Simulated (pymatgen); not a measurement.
# TiSi seen with X-rays and with neutrons

TiSi, orthorhombic, space group Pmm2 (No. 25), with a = 3.618 Å, b = 6.492 Å and c = 4.973 Å. Both patterns were computed from this one structure by kinematic theory, for Fe Kα radiation (1.9373 Å) and neutrons of 1.225 Å (nuclear scattering alone). The axis d doesn’t depend on the wavelength, so lines of the same planes stand at the same place.

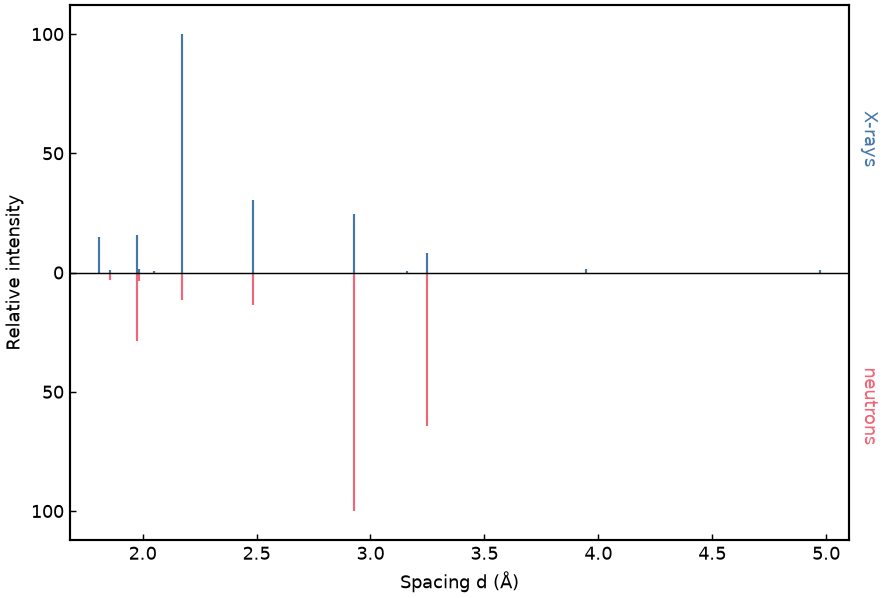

In the range that both cover, (121) (d = 2.173 Å) is the strongest line with X-rays and (101) (d = 2.926 Å) with neutrons. (101) goes from 25 % with X-rays to 100 % with neutrons. (121) goes from 100 % with X-rays to 12 % with neutrons. X-rays scatter from electrons, so Ti with 22 of them outweighs Si with 14, and the atoms' scattering falls off towards small d. Neutrons scatter from nuclei, without such a fall-off, and with scattering lengths that have nothing to do with the number of electrons: −3.4 fm for Ti and 4.1 fm for Si. The negative sign of Ti means a phase opposite to that of the other nuclei. The X-ray pattern was computed with B factors of 1.2 to 1.5 Å², the neutron pattern with a B factor of 0.5 Å². Both patterns are scaled to their strongest line in the range shown; lines under about 2 % are missing.

What the underlying runs cost (pymatgen, TiSi), all on 1 thread of Arm Neoverse V2, shared host:

| run | wall time |
| --- | --- |
| X-ray powder pattern | 1.2 s |
| neutron powder pattern | 1.2 s |
